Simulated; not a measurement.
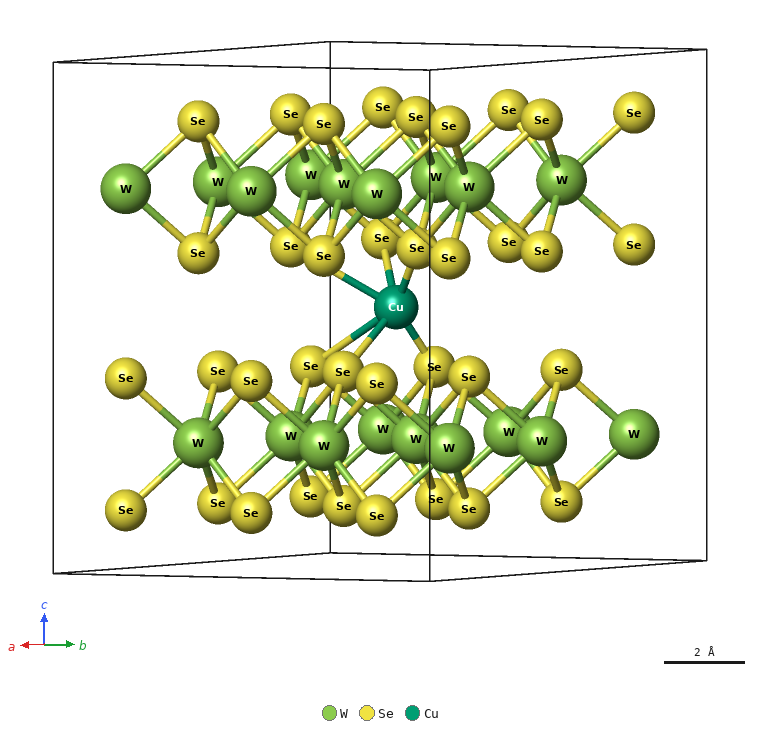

Figure 1. The input geometry (ball-and-stick view of the cell of the calculation, seen at an oblique angle). An atom can appear more than once, as a periodic image.

## Geometry relaxation, with input and output: CuW$_{18}$Se$_{36}$ (part 1 of 4)

CuW$_{18}$Se$_{36}$ (defect cell, 55 atoms in the cell), computed with DFT PBE, scalar-relativistic, plane waves, PAW, spin-polarised.

The structure derives from an entry of the Crystallography Open Database.

## Input file
```yaml
crystal:
  lattice:
    - [9.87, 0.0, 0.0]
    - [-4.935, 8.547671, 0.0]
    - [0.0, 0.0, 12.97]
  atoms:
    - { symbol: W, position: [0.111111, 0.222222, 0.25] }
    - { symbol: W, position: [0.111111, 0.555556, 0.25] }
    - { symbol: W, position: [0.111111, 0.888889, 0.25] }
    - { symbol: W, position: [0.444444, 0.222222, 0.25] }
    - { symbol: W, position: [0.444444, 0.555556, 0.25] }
    - { symbol: W, position: [0.444444, 0.888889, 0.25] }
    - { symbol: W, position: [0.777778, 0.222222, 0.25] }
    - { symbol: W, position: [0.777778, 0.555556, 0.25] }
    - { symbol: W, position: [0.777778, 0.888889, 0.25] }
    - { symbol: W, position: [0.222222, 0.111111, 0.75] }
    - { symbol: W, position: [0.222222, 0.444444, 0.75] }
    - { symbol: W, position: [0.222222, 0.777778, 0.75] }
    - { symbol: W, position: [0.555556, 0.111111, 0.75] }
    - { symbol: W, position: [0.555556, 0.444444, 0.75] }
    - { symbol: W, position: [0.555556, 0.777778, 0.75] }
    - { symbol: W, position: [0.888889, 0.111111, 0.75] }
    - { symbol: W, position: [0.888889, 0.444444, 0.75] }
    - { symbol: W, position: [0.888889, 0.777778, 0.75] }
    - { symbol: Se, position: [0.1070868129, 0.2164910931, 0.6227221351], spin: 0.5 }
    - { symbol: Se, position: [0.111111, 0.555556, 0.621] }
    - { symbol: Se, position: [0.111111, 0.888889, 0.621] }
    - { symbol: Se, position: [0.4466680059, 0.2244419072, 0.6208827092] }
    - { symbol: Se, position: [0.4452913837, 0.5587623427, 0.622129306], spin: 0.5 }
    - { symbol: Se, position: [0.444444, 0.888889, 0.621] }
    - { symbol: Se, position: [0.777778, 0.222222, 0.621] }
    - { symbol: Se, position: [0.777778, 0.555556, 0.621] }
    - { symbol: Se, position: [0.777778, 0.888889, 0.621] }
    - { symbol: Se, position: [0.222222, 0.111111, 0.121] }
    - { symbol: Se, position: [0.222222, 0.444444, 0.121] }
    - { symbol: Se, position: [0.222222, 0.777778, 0.121] }
    - { symbol: Se, position: [0.555556, 0.111111, 0.121] }
    - { symbol: Se, position: [0.555556, 0.444444, 0.121] }
    - { symbol: Se, position: [0.555556, 0.777778, 0.121] }
    - { symbol: Se, position: [0.888889, 0.111111, 0.121] }
    - { symbol: Se, position: [0.888889, 0.444444, 0.121] }
    - { symbol: Se, position: [0.888889, 0.777778, 0.121] }
    - { symbol: Se, position: [0.111111, 0.222222, 0.879] }
    - { symbol: Se, position: [0.111111, 0.555556, 0.879] }
    - { symbol: Se, position: [0.111111, 0.888889, 0.879] }
    - { symbol: Se, position: [0.444444, 0.222222, 0.879] }
    - { symbol: Se, position: [0.444444, 0.555556, 0.879] }
    - { symbol: Se, position: [0.444444, 0.888889, 0.879] }
    - { symbol: Se, position: [0.777778, 0.222222, 0.879] }
    - { symbol: Se, position: [0.777778, 0.555556, 0.879] }
    - { symbol: Se, position: [0.777778, 0.888889, 0.879] }
    - { symbol: Se, position: [0.222582027, 0.1128080715, 0.3756793112] }
    - { symbol: Se, position: [0.2179083011, 0.4372825156, 0.3794264832], spin: 0.5 }
    - { symbol: Se, position: [0.222222, 0.777778, 0.379] }
    - { symbol: Se, position: [0.555556, 0.111111, 0.379] }
    - { symbol: Se, position: [0.5547468308, 0.4431499488, 0.3835032407], spin: 0.5 }
    - { symbol: Se, position: [0.555556, 0.777778, 0.379] }
    - { symbol: Se, position: [0.888889, 0.111111, 0.379] }
    - { symbol: Se, position: [0.888889, 0.444444, 0.379] }
    - { symbol: Se, position: [0.888889, 0.777778, 0.379] }
    - { symbol: Cu, position: [0.3345694623, 0.4211460064, 0.5006415883], spin: 0.5 }
magnetization:
  spin_polarized: true
basis:
  ecutwfc: 420
  fft_grid_basis: typed
kpoints:
  mp_grid: { grid: [3, 3, 1] }
hamiltonian:
  xc: pbe
  pseudopotentials: { kind: paw }
scf:
  occupations: { method: gaussian, width: 0.05 }
output:
  forces: true
  stress: false
  eigenvalues: false
  bader: false
  write_density: false
  volumetric_format: npy
  populations: true
relax:
  adjacent_minimum: "off"
  max_steps: 30
  f_tol: 0.05
```

Launch command:
```bash
dft run input.yaml --threads 8 --pin off --max-ram 16384MiB --backend cpu --events-out ev --progress --plain --runs-dir out
```

## Log
```
settings of this run that can trade accuracy for cost: output.eigenvalues: false. Do not mix this run's numbers with those of runs without the same settings; the input reference describes each key
Engine: dft, aarch64-unknown-linux-gnu
Pseudopotentials: kind: paw
Pseudopotential: W, paw, valence charge 14, recommended cutoff 420 eV (normal), W.paw
Pseudopotential: Se, paw, valence charge 16, recommended cutoff 420 eV (normal), Se.paw
Pseudopotential: Cu, paw, valence charge 19, recommended cutoff 420 eV (normal), Cu.paw
Functional definition: PBE
  parameter kappa = 0.804
  parameter beta = 0.06672455060314922
  exchange = pbe_x(kappa = kappa, mu = beta*pi^2/3)
  correlation = pbe_c(beta = beta)
Crystal: 55 atoms, lattice volume = 1094.221 Å³
Basis set: ecut = 420 eV, 21415 PW (Γ), exchange–correlation on 144×144×180 points (8 copies of the dense FFT grid, shifted against one another)
Bands: 510, of which v1, the nominal top of the filled ones, is band 424 counted from 1 (423 counted from 0)
Symmetry: 1 space group operations
Space group: P1 (ITA 1), of the structure as read, at distance tolerance 1.0e-4 Å
Magnetic group: BNS 1.1 (UNI 1), of the structure as read, at distance tolerance 1.0e-4 Å
k-points: 5 of 9 (time reversal used)
Non-local potential: W, projectors of the file, l = 0: 3, l = 1: 2, l = 2: 2, l = 3: 1
Non-local potential: Se, projectors of the file, l = 0: 2, l = 1: 2, l = 2: 3, l = 3: 1
Non-local potential: Cu, projectors of the file, l = 0: 3, l = 1: 2, l = 2: 3, l = 3: 1
PAW form: soft (Blöchl's): semilocal exchange-correlation on the pseudo side does not see the compensation charge
PAW one-centre angular grid: W, 590 points (default); XC on 64 Gauss nodes
PAW one-centre angular grid: Se, 590 points (default); XC on 64 Gauss nodes
PAW one-centre angular grid: Cu, 590 points (default); XC on 64 Gauss nodes
Initial density: superposition of atomic densities (chi_scale 0.1, normalization cell, long waves kept (reshape's long-wave potential 0.34 eV rms))
Starting moments: Σ|m| = 2.5 μB on 5 of 55 sites
Initial wavefunctions: pseudopotential atomic-orbital guess
Functional: x = pbe(κ = 0.804, μ = 0.2195149727645171), c = pbe(β = 0.06672455060314922)
SCF iter   1: F=—  HF=-390466.055898 eV  |F-HF|=—  |Δ(HF+E_count)|=         —  Δρ=2.01e-2 (↑1.91e-2 ↓2.01e-2)  dr2=2.96e1  dr2_m=1.12e-1  M=0.709 μB ∫|m|=1.018 μB  β_m=0.30  ethr=3.10e-3  ⟨swp⟩=5.9  Hψ=14564  notcnv=0  defer=194
Mixer restart at iter 1: flushing history
preconditioner: auto → Resta (q_TF=auto, 2.614 Å⁻¹)  ε∞=6.2  [insulator: Δε(μ)=0.059 eV  Ē_g=9.048 eV  σ=0.050 eV  W_gap=0.51  n_scr=316 (ndim 8)  ℏωp=20.5 eV  f_vac=0.021  D(μ)=7.09/eV (n_scr^D=22)  ε∞_Penn≈6.2]
spin=Collinear: Resta preconditioning applied to the charge; magnetization (m = ρ↑ − ρ↓) channel mixes plain (no charge-response kernel on spin).
SCF iter   2: F=—  HF=-390464.230114 eV  |F-HF|=—  |Δ(HF+E_count)|=    1.83e0  Δρ=1.33e-2 (↑1.26e-2 ↓1.33e-2)  dr2=1.16e1  dr2_m=6.43e-2  M=0.664 μB ∫|m|=0.907 μB  β_m=0.48  ethr=3.10e-3  ⟨swp⟩=2.0  Hψ=9289  notcnv=0  defer=801
SCF iter   3: F=—  HF=-390464.123995 eV  |F-HF|=—  |Δ(HF+E_count)|=   1.06e-1  Δρ=7.63e-3 (↑7.39e-3 ↓7.63e-3)  dr2=3.22e0  dr2_m=1.29e-2  M=0.534 μB ∫|m|=0.668 μB  β_m=0.47  ethr=1.37e-3  ⟨swp⟩=2.1  Hψ=9457  notcnv=0  defer=796
SCF iter   4: F=—  HF=-390463.960002 eV  |F-HF|=—  |Δ(HF+E_count)|=   1.64e-1  Δρ=5.04e-3 (↑4.74e-3 ↓5.04e-3)  dr2=7.78e-1  dr2_m=1.46e-3  M=0.377 μB ∫|m|=0.459 μB  β_m=0.49  ethr=3.81e-4  ⟨swp⟩=3.0  Hψ=9474  notcnv=0  defer=796
SCF iter   5: F=—  HF=-390463.883050 eV  |F-HF|=—  |Δ(HF+E_count)|=   7.70e-2  Δρ=1.25e-3 (↑1.13e-3 ↓1.25e-3)  dr2=1.11e-1  dr2_m=6.60e-4  M=0.323 μB ∫|m|=0.381 μB  β_m=0.57  ethr=9.18e-5  ⟨swp⟩=2.2  Hψ=9455  notcnv=0  defer=795
SCF iter   6: F=—  HF=-390463.877868 eV  |F-HF|=—  |Δ(HF+E_count)|=         —  Δρ=6.43e-4 (↑6.43e-4 ↓6.07e-4)  dr2=4.31e-2  dr2_m=2.11e-4  M=0.241 μB ∫|m|=0.283 μB  β_m=0.57  ethr=1.31e-5  ⟨swp⟩=2.0  Hψ=9402  notcnv=0  defer=795
SCF iter   7: F=—  HF=-390463.884420 eV  |F-HF|=—  |Δ(HF+E_count)|=   6.55e-3  Δρ=4.32e-4 (↑4.32e-4 ↓4.03e-4)  dr2=7.42e-3  dr2_m=1.06e-4  M=0.193 μB ∫|m|=0.227 μB  β_m=0.73  ethr=5.09e-6  ⟨swp⟩=2.0  Hψ=6170  notcnv=0  defer=795
SCF iter   8: F=—  HF=-390463.889889 eV  |F-HF|=—  |Δ(HF+E_count)|=   5.47e-3  Δρ=2.42e-4 (↑2.42e-4 ↓2.17e-4)  dr2=4.34e-3  dr2_m=6.26e-5  M=0.152 μB ∫|m|=0.179 μB  β_m=0.81  ethr=8.75e-7  ⟨swp⟩=2.0  Hψ=9338  notcnv=0  defer=795
SCF iter   9: F=—  HF=-390463.891700 eV  |F-HF|=—  |Δ(HF+E_count)|=   1.81e-3  Δρ=1.02e-4 (↑8.57e-5 ↓1.02e-4)  dr2=8.55e-4  dr2_m=2.35e-5  M=0.096 μB ∫|m|=0.114 μB  β_m=0.77  ethr=5.13e-7  ⟨swp⟩=2.0  Hψ=6778  notcnv=0  defer=795
SCF iter  10: F=—  HF=-390463.891817 eV  |F-HF|=—  |Δ(HF+E_count)|=   1.17e-4  Δρ=6.73e-5 (↑6.73e-5 ↓5.62e-5)  dr2=2.87e-4  dr2_m=1.46e-5  M=0.075 μB ∫|m|=0.089 μB  β_m=0.72  ethr=1.01e-7  ⟨swp⟩=2.0  Hψ=6418  notcnv=0  defer=795
SCF iter  11: F=—  HF=-390463.891890 eV  |F-HF|=—  |Δ(HF+E_count)|=   7.34e-5  Δρ=3.79e-5 (↑3.79e-5 ↓3.49e-5)  dr2=2.58e-5  dr2_m=9.47e-6  M=0.061 μB ∫|m|=0.072 μB  β_m=0.86  ethr=3.39e-8  ⟨swp⟩=2.0  Hψ=6196  notcnv=0  defer=795
SCF iter  12: F=—  HF=-390463.891946 eV  |F-HF|=—  |Δ(HF+E_count)|=   5.61e-5  Δρ=3.03e-5 (↑2.41e-5 ↓3.03e-5)  dr2=4.20e-5  dr2_m=3.94e-6  M=0.039 μB ∫|m|=0.047 μB  β_m=0.86  ethr=3.04e-9  ⟨swp⟩=3.0  Hψ=9349  notcnv=0  defer=795
SCF iter  13: F=—  HF=-390463.891954 eV  |F-HF|=—  |Δ(HF+E_count)|=   7.47e-6  Δρ=2.10e-5 (↑2.10e-5 ↓1.69e-5)  dr2=6.66e-6  dr2_m=1.95e-6  M=0.028 μB ∫|m|=0.033 μB  β_m=0.93  ethr=3.04e-9  ⟨swp⟩=1.0  Hψ=14478  notcnv=0
SCF iter  14: F=—  HF=-390463.891959 eV  |F-HF|=—  |Δ(HF+E_count)|=   5.84e-6  Δρ=1.59e-5 (↑1.29e-5 ↓1.59e-5)  dr2=1.01e-5  dr2_m=9.33e-7  M=0.019 μB ∫|m|=0.023 μB  β_m=0.83  ethr=7.87e-10  ⟨swp⟩=3.0  Hψ=13417  notcnv=0
SCF iter  15: F=-390463.891960 eV  HF=-390463.891961 eV  |F-HF|=4.40e-7  |Δ(HF+E_count)|=   1.38e-6  Δρ=8.88e-6 (↑8.01e-6 ↓8.88e-6)  dr2=1.13e-6  dr2_m=4.52e-7  M=0.013 μB ∫|m|=0.016 μB  ethr=7.87e-10  ⟨swp⟩=3.0  Hψ=12279  notcnv=0
WARN: the starting moments were not kept: the SCF closed with an absolute magnetisation of 1.5e-2 μB, where they sum to 2.5 μB in size (5 sites). That is at most 0.1 of that sum. Measured as dr2_m measures the in/out step, that magnetisation stands 3.7e-6 eV from none, at or under the dr2_threshold of 6.3e-5 eV: it is no larger than a step whose dr2_m would equal this threshold. The system may hold no moment; this SCF shows only that its start led to no more than that. To try another start: raise the starting moments (crystal.atoms[].spin, magnetization.per_species, magnetization.initial_magnetization, or on a non-collinear deck that types none of these the spinor_matrix: blocks that start its atoms; where the total moment is fixed, keep their sum and leave initial_magnetization as it is; typed ones take the place of any that the run laid by itself, positive ones on a crystal's lanthanoids without a Hubbard term where scf.initial_density.shell_occupations: [] is typed) or, if the notice of its spin-set hold's release reads "site moments contracting" or "site moments show no strong build", lengthen the hold (scf.mixing.spin_hold: { on: { confirm: 4 } }). Each may lead to a state that holds a moment. A second SCF, from the converged charge density, with the starting moments and any scf.initial_density.shell_occupations laid on it anew, would have followed, and was not run: the deck does not ask for one (magnetization.retry_lost_moments is false, the default). To let it run, set magnetization.retry_lost_moments: true and run the deck again, where that key's refused combinations let it; where memory then withholds it, that run's warning says so.
SCF 1 converged in 15 iterations: F = -390463.891960 eV  dr2 = 1.13e-6
  greatest PAW one-centre occupation: 1.000 electrons in one spin orbital (limit 2), on the Cu atom at site 54 (counted from 0), in its partial waves of l = 0
relax step   1: F+E_penalty+E_count = -390463.89196037 eV  Δ(F+E_penalty+E_count) = +0.000e0 eV  max|allowed force component| = 3.910e0 eV/Å  Δτ_max = 0.0000 Å  (15 SCF iters, dr2 threshold 6.25e-5 eV, accepted)
Initial density: handed on by an earlier stage of this run
Starting moments: Σ|m| = 2.5 μB on 5 of 55 sites; this step starts from the density that it was given
Initial wavefunctions: those handed on with the density
iter 1 solved again at ethr=5.78e-5 eV; its pass at ethr=3.10e-3 eV (dr2=4.89e-1 eV) is discarded
SCF iter   1: F=—  HF=-390464.837411 eV  |F-HF|=—  |Δ(HF+E_count)|=         —  Δρ=6.32e-3 (↑6.32e-3 ↓5.96e-3)  dr2=4.92e-1  dr2_m=2.38e-1  M=0.000 μB ∫|m|=0.074 μB  β_m=0.30  ethr=5.78e-5  ⟨swp⟩=1.0  Hψ=20896  notcnv=0  defer=524
preconditioner: auto → Kerker (q_TF=auto, 2.614 Å⁻¹)  [metal: Δε(μ)=0.020 eV  Ē_g=8.722 eV  σ=0.050 eV  W_gap=0.22  n_scr=316 (ndim 8)  ℏωp=20.5 eV  f_vac=0.038  D(μ)=18.81/eV (n_scr^D=108)]
spin=Collinear: Kerker preconditioning applied to the charge; magnetization (m = ρ↑ − ρ↓) channel mixes plain (no charge-response kernel on spin).
SCF iter   2: F=—  HF=-390464.867320 eV  |F-HF|=—  |Δ(HF+E_count)|=   2.99e-2  Δρ=4.34e-3 (↑4.34e-3 ↓3.98e-3)  dr2=1.95e-1  dr2_m=1.19e-1  M=0.003 μB ∫|m|=0.057 μB  β_m=0.51  ethr=5.78e-5  ⟨swp⟩=2.0  Hψ=9346  notcnv=0  defer=765
SCF iter   3: F=—  HF=-390464.942246 eV  |F-HF|=—  |Δ(HF+E_count)|=   7.49e-2  Δρ=2.46e-3 (↑2.40e-3 ↓2.46e-3)  dr2=1.53e-1  dr2_m=1.04e-2  M=0.005 μB ∫|m|=0.025 μB  β_m=0.45  ethr=2.30e-5  ⟨swp⟩=2.0  Hψ=9392  notcnv=0  defer=796
SCF iter   4: F=—  HF=-390464.919927 eV  |F-HF|=—  |Δ(HF+E_count)|=   2.23e-2  Δρ=5.00e-4 (↑5.00e-4 ↓4.92e-4)  dr2=2.02e-2  dr2_m=7.90e-5  M=0.006 μB ∫|m|=0.010 μB  β_m=0.61  ethr=1.80e-5  ⟨swp⟩=2.0  Hψ=9978  notcnv=0  defer=796
SCF iter   5: F=—  HF=-390464.918832 eV  |F-HF|=—  |Δ(HF+E_count)|=   1.10e-3  Δρ=2.59e-4 (↑2.58e-4 ↓2.59e-4)  dr2=7.69e-3  dr2_m=4.70e-5  M=0.004 μB ∫|m|=0.005 μB  β_m=0.79  ethr=2.38e-6  ⟨swp⟩=2.0  Hψ=5850  notcnv=0  defer=794
SCF iter   6: F=—  HF=-390464.918001 eV  |F-HF|=—  |Δ(HF+E_count)|=   8.30e-4  Δρ=7.37e-5 (↑7.37e-5 ↓7.32e-5)  dr2=1.25e-3  dr2_m=6.30e-7  M=0.002 μB ∫|m|=0.003 μB  β_m=0.83  ethr=9.07e-7  ⟨swp⟩=2.0  Hψ=6061  notcnv=0  defer=794
SCF iter   7: F=—  HF=-390464.918069 eV  |F-HF|=—  |Δ(HF+E_count)|=   6.74e-5  Δρ=7.28e-5 (↑7.28e-5 ↓7.21e-5)  dr2=5.66e-4  dr2_m=1.22e-7  M=0.001 μB ∫|m|=0.002 μB  β_m=0.92  ethr=1.47e-7  ⟨swp⟩=2.0  Hψ=5708  notcnv=0  defer=794
SCF iter   8: F=—  HF=-390464.918035 eV  |F-HF|=—  |Δ(HF+E_count)|=   3.36e-5  Δρ=2.75e-5 (↑2.75e-5 ↓2.74e-5)  dr2=2.04e-4  dr2_m=2.27e-8  M=0.000 μB ∫|m|=0.001 μB  β_m=0.80  ethr=6.68e-8  ⟨swp⟩=2.0  Hψ=6752  notcnv=0  defer=794
SCF iter   9: F=-390464.917942 eV  HF=-390464.918023 eV  |F-HF|=8.11e-5  |Δ(HF+E_count)|=   1.25e-5  Δρ=2.13e-5 (↑2.13e-5 ↓2.11e-5)  dr2=9.55e-5  dr2_m=8.18e-9  M=0.000 μB ∫|m|=0.000 μB  ethr=1.18e-8  ⟨swp⟩=2.0  Hψ=16582  notcnv=0
the starting moments were not kept: the SCF closed with an absolute magnetisation of 3.1e-4 μB, where they sum to 2.5 μB in size (5 sites). That is at most 0.1 of that sum. Measured as dr2_m measures the in/out step, that magnetisation stands 1.2e-9 eV from none, at or under the dr2_threshold of 1.0e-4 eV: it is no larger than a step whose dr2_m would equal this threshold.
SCF 2 converged in 9 iterations: F = -390464.917942 eV  dr2 = 9.55e-5
[... from here on the iterations of each SCF are left out, up to the last one ...]
relax step   2: F+E_penalty+E_count = -390464.91794162 eV  Δ(F+E_penalty+E_count) = -1.026e0 eV  max|allowed force component| = 6.748e-1 eV/Å  Δτ_max = 0.1987 Å  (9 SCF iters, dr2 threshold 1.00e-4 eV, accepted)
preconditioner: auto → Kerker (q_TF=auto, 2.614 Å⁻¹)  [metal: Δε(μ)=0.002 eV  Ē_g=8.737 eV  σ=0.050 eV  W_gap=0.03  n_scr=316 (ndim 8)  ℏωp=20.5 eV  f_vac=0.056  D(μ)=19.55/eV (n_scr^D=108)]
spin=Collinear: Kerker preconditioning applied to the charge; magnetization (m = ρ↑ − ρ↓) channel mixes plain (no charge-response kernel on spin).
the starting moments were not kept: the SCF closed with an absolute magnetisation of 3.7e-4 μB, where they sum to 2.5 μB in size (5 sites). That is at most 0.1 of that sum. Measured as dr2_m measures the in/out step, that magnetisation stands 2.0e-9 eV from none, at or under the dr2_threshold of 2.8e-5 eV: it is no larger than a step whose dr2_m would equal this threshold.
SCF 3 converged in 10 iterations: F = -390464.978710 eV  dr2 = 8.58e-6
```

Cost: a run of the calculation behind this (55 atoms in its input) took 46 min (wall time) on 8 threads of Arm Neoverse N1, with a peak memory of 9.1 GiB. The host was shared, and the program was a development build.
